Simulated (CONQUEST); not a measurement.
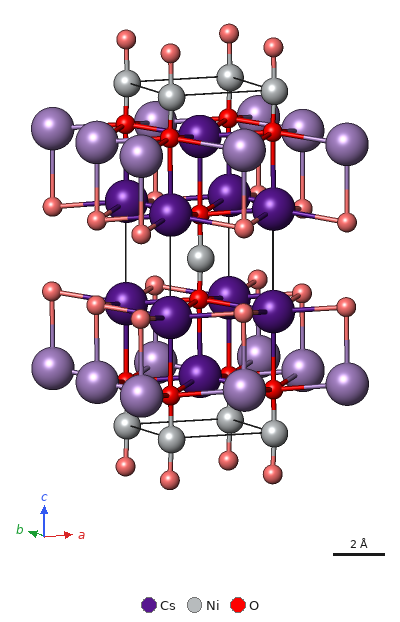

*The input geometry (ball-and-stick view of the cell of the calculation, seen slightly off an axis; neighbours outside the cell are drawn fainter).*

# Run report: Cs2NiO2, band-structure run

Cs2NiO2 (P1, 10 atoms in the cell), computed with Kohn-Sham DFT of a periodic cell, LDA, PseudoDojo NC LDA, spin-polarised (CONQUEST 1.3).

The structure derives from a Materials Project entry. It belongs to a series of runs on one base structure; here: atoms moved at random by about 0.05 A.

Log:
```
Simulation cell dimensions:     8.3229 a0 x     8.3229 a0 x    25.6680 a0

      Atomic coordinates (a0)
         Atom         X         Y         Z  Species
            1    0.0762    0.0334   16.7301        1
            2    4.2376    4.1949    3.8961        1
            3    0.0416    0.0088    9.0490        1
            4    4.2030    4.1703   21.8830        1
            5    0.1222    0.0150   25.5554        2
            6    4.2836    4.1764   12.7214        3
            7    4.1561    4.1986    9.6748        4
            8    8.3176    0.0372   22.5088        4
            9    0.0305    8.3147    3.1942        4
           10    4.1920    4.1533   16.0282        4
    Using
        This calculation includes non-local pseudopotentials,
         with a maximum core radius of     12.36898661

    Job title: Cs2NiO2
    Job to be run: static calculation

    Ground state search:
      Support functions represented with PAO basis
      1:1 PAO to SF mapping
      Spin-polarised electrons; population difference free
      Solving for the K matrix using diagonalisation
      Using Fermi-Dirac smearing

    Integration grid size:     48 x   48 x  128

    Integration grid spacing:  0.173 a0 x 0.173 a0 x 0.201 a0

    Number of species:  4
    --------------------------------------------------------
    |   #  mass (au)  Charge (e)  SF Rad (a0)  NSF  Label  |
    --------------------------------------------------------
    |   1    132.910       9.000       12.633    5  Cs     |
    |   2     58.690      18.000        6.818   10  Ni_1   |
    |   3     58.690      18.000        6.818   10  Ni_2   |
    |   4     16.000       6.000        5.214    4  O      |
    --------------------------------------------------------

    LibXC version:  6. 2. 2
    Using the LDA functional Slater exchange
    Using the LDA functional Perdew & Wang

           radial cut-off to be used is taken to be max PAO cut-off radius for this species:   12.368987

           greatest ang. mom. for making density from PAOs:  1

           radial cut-off to be used is taken to be max PAO cut-off radius for this species:    6.541576

           greatest ang. mom. for making density from PAOs:  2

           radial cut-off to be used is taken to be max PAO cut-off radius for this species:    6.541576

           greatest ang. mom. for making density from PAOs:  2

           radial cut-off to be used is taken to be max PAO cut-off radius for this species:    4.856058

           greatest ang. mom. for making density from PAOs:  1
    Minimum blocs/proc is     4608. Maximum blocs/proc is     4608
    set_atom_dens: In set_atomic_density, electrons (spin=1):      48.000000000000
    set_atom_dens: In set_atomic_density, electrons (spin=2):      48.000000000000
 matrix_size & matrix_size_padH =           56          56

    Screened ion int: energy:    -398.058562578659 Ha

          Harris-Foulkes Energy            :      -494.539293685934410 Ha
          GroundState Energy (E-(1/2)TS)   :      -494.539294112560867 Ha
          Free Energy (E-TS)               :      -494.539294539187324 Ha
          DFT Total Energy                 :      -494.263735536501486 Ha
          Total number of electrons        :        95.999964239056865
          Number of electrons spin up      :        47.999981267596056
          Number of electrons spin down    :        47.999982971460810
          Spin polarisation (NeUP - NeDN)  :        -0.000001703864754
      | Number of electrons (u/d)=        47.999981       47.999983
      |* band energy as 2Tr[K.H] =       -81.268142637081013 Ha
      |  screened ion-ion energy =      -398.058562578658837 Ha
      |  Ha correction           =       -10.475139633328318 Ha
      |  XC correction           =        -4.737448836866414 Ha
      | GS Energy as E-(1/2)TS   =      -494.539294112560867 Ha
      | Free Energy as E-TS      =      -494.539294539187324 Ha
      |* Harris-Foulkes energy   =      -494.539293685934410 Ha
      |* DFT total energy        =      -494.263735536501486 Ha
      |  estimated accuracy      =        -0.275558149432925 Ha
    get_E_and_F: Change in energy during last step of electronic optimisation:  0.00000E+00

    BIBLIOGRAPHY: Please consider citing the following references in the conquest.bib file

    CONQUEST:         Bowler2002pt, Miyazaki2004, Nakata2020
    Basis:            Bowler2019
    DM:               Bowler:2006xr
    Pseudopotentials: Hamann2013, Bowler2019
    XC references from LibXC:
      P. A. M. Dirac.,  Math. Proc. Cambridge Philos. Soc. 26, 376 (1930)
```

File coords.dat:
```
    8.3228923114     0.0000000000     0.0000000000
    0.0000000000     8.3228923114     0.0000000000
    0.0000000000     0.0000000000    25.6679698977
10
  0.0091505000   0.0040155000   0.6517885000 1 T T T
  0.5091505000   0.5040155000   0.1517885000 1 T T T
  0.0049970000   0.0010600000   0.3525410000 1 T T T
  0.5049970000   0.5010600000   0.8525410000 1 T T T
  0.0146820000   0.0018010000   0.9956130000 2 T T T
  0.5146820000   0.5018010000   0.4956130000 3 T T T
  0.4993595000   0.5044665000   0.3769215000 4 T T T
  0.9993595000   0.0044665000   0.8769215000 4 T T T
  0.0036705000   0.9990155000   0.1244425000 4 T T T
  0.5036705000   0.4990155000   0.6244425000 4 T T T
```

The run was set up as follows.

The input:
```
IO.Title Cs2NiO2
IO.Coordinates coords.dat
IO.FractionalAtomicCoords T
IO.Iprint 2
IO.Iprint_init 1
General.NumberOfSpecies 4
General.PseudopotentialType hamann
AtomMove.TypeOfRun static
AtomMove.FullStress T
Grid.GridCutoff 120
DM.SolutionMethod diagon
Diag.MPMesh F
Diag.kT 0.00099223
minE.SCTolerance 1e-6
SC.MaxIters 100
SC.KerkerPreCondition T
SC.KerkerFactor 0.3
SC.LinearMixingFactor 0.3
Spin.SpinPolarised T
Spin.FixSpin F
SC.MaxPulay 8
minE.SelfConsistent F
General.LoadRho T
Diag.KspaceLines T
Diag.NumKptLines 9
Diag.NumKpts 6
IO.writeDOS T
%block ChemicalSpeciesLabel
1 132.910 Cs
2 58.690 Ni_1
3 58.690 Ni_2
4 16.000 O
%endblock
%block Cs
Atom.SpinNeUp 4.5000
Atom.SpinNeDn 4.5000
%endblock
%block Ni_1
Atom.SpinNeUp 9.5000
Atom.SpinNeDn 8.5000
%endblock
%block Ni_2
Atom.SpinNeUp 8.5000
Atom.SpinNeDn 9.5000
%endblock
%block O
Atom.SpinNeUp 3.0000
Atom.SpinNeDn 3.0000
%endblock
%block Diag.KpointLines
0.000000 0.000000 0.000000
0.000000 0.500000 0.000000
0.000000 0.500000 0.000000
0.500000 0.500000 0.000000
0.500000 0.500000 0.000000
0.000000 0.000000 0.000000
0.000000 0.000000 0.000000
0.000000 0.000000 0.500000
0.000000 0.000000 0.500000
0.000000 0.500000 0.500000
0.000000 0.500000 0.500000
0.500000 0.500000 0.500000
0.500000 0.500000 0.500000
0.000000 0.000000 0.500000
0.000000 0.500000 0.000000
0.000000 0.500000 0.500000
0.500000 0.500000 0.000000
0.500000 0.500000 0.500000
%endblock
```

Launched with:
```bash
Conquest (self-consistent run, then this one in the same folder)
```

Key numbers:

- outcome: converged
- space group (tolerance 0.01 Å): P1 (1)
- electrons treated: 96
- Fermi energy of the self-consistent step: −3.584 eV
- gap on the band path: 0.49 eV
- net moment of the cell: 0.00 μB
- hardware: 1 thread of AMD EPYC (Zen 5), 16 GiB of memory available, shared host
- wall time: 10 s
- peak memory: 1 GiB

Notes:

Points of doubt noted for this run: small atomic basis.
